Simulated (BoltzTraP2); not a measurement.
# SnSe: S against the chemical potential

SnSe, orthorhombic, space group Pnma (No. 62); a = 11.420 Å, b = 4.190 Å and c = 4.460 Å. Bands from the unnamed code with PBE and spin–orbit coupling, interpolated and summed by BoltzTraP2 with a constant relaxation time.

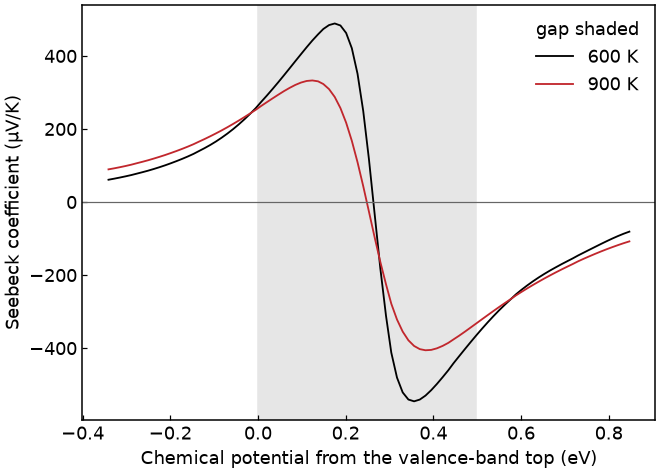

At 600 K S reaches 489 µV/K on the hole side of the gap and −546 µV/K on the electron side. It passes through zero at 0.26 eV, where the parts of holes and electrons cancel, close to the middle of the gap. The rule of Goldsmid and Sharp, E_g ≈ 2e|S|T at the largest |S|, gives 0.66 eV; the gap of these bands is 0.50 eV. PBE tends to make gaps too small, and the peaks with them.

Values given without a source come from calculations.

Wall times in the study that this comes from, which may hold more runs than are used here (PBE, spin-orbit, SnSe, 8 atoms, dense mesh 4×10×10), all on 4 threads of Arm Neoverse V2, shared host:

| program | run | k-mesh | cutoff | wall time |
| --- | --- | --- | --- | --- |
| unnamed code | SCF, dense-mesh levels and bands, from a saved state | 4×6×6 | 420 eV | 9.8 min |
| BoltzTraP2 | BoltzTraP2 interpolation and integration | – | – | 3 s |

Each time is that of one step. Some steps read the files of earlier runs, which need not all be listed here.
